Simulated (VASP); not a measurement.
# Atoms in CuPd

CuPd, cubic, space group Pm3̄m (No. 221), a = 2.971 Å. This is the relaxed structure, by r²SCAN with rVV10 dispersion in VASP.

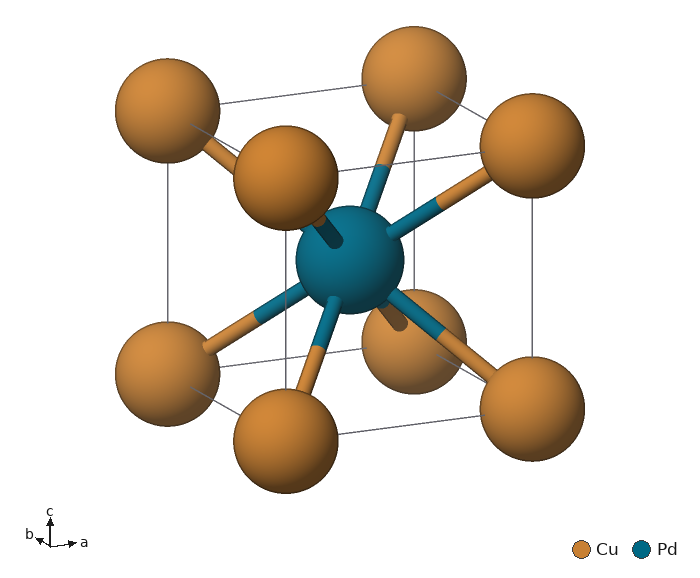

Thin lines mark the conventional cell.

Around each Cu lie eight Pd, at the corners of a regular cube, 2.57 Å away. Around each Pd lie eight Cu, at the corners of a regular cube, 2.57 Å away.

The conventional cell holds 1 formula unit in 26.2 Å³, which makes a density of 10.77 g/cm³.

Run time: 45 s on 4 MPI ranks of Intel Xeon 6975P-C (Granite Rapids), shared host (VASP, cell relaxation, r2SCAN+rVV10, CuPd, 2 atoms, k-mesh 16×16×16, cutoff 450 eV).
